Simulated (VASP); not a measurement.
# Electron bands of GeI₂, by element

A single layer of GeI₂ with a hexagonal cell, 3.6 Å from its lowest to its highest nuclei, with a = 4.130 Å in the plane. An r²SCAN calculation by VASP (a plane-wave cutoff of 300 eV and 9 × 9 × 1 k-points). The size of the dots shows how much of each state lies on each element, as shares of the weight projected on atoms.

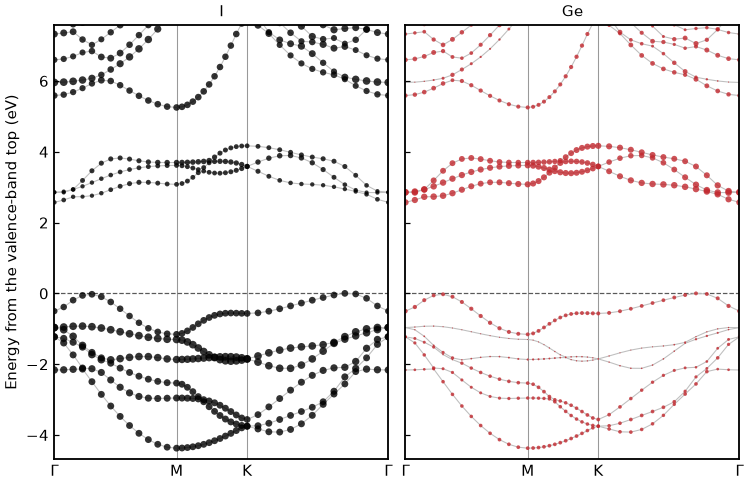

At the valence-band top, between Γ and K (about 31 % of the way from Γ), 75 % of the weight lies on I and 25 % on Ge. At the conduction-band bottom, at Γ, 66 % of the weight lies on Ge and 34 % on I. Along this path the valence-band top lies between Γ and K (about 31 % of the way from Γ) and the conduction-band bottom at Γ. That makes an indirect gap of 2.57 eV. Vertical transitions start at 2.78 eV, between Γ and M (about 31 % of the way from Γ). Spin–orbit coupling is left out.

Run time: 52 s on 2 MPI ranks of Intel Xeon 6975P-C (Granite Rapids), shared host (VASP, SCF, bands and DOS, r2SCAN, GeI2, 3 atoms, k-mesh 9×9×1, cutoff 300 eV).
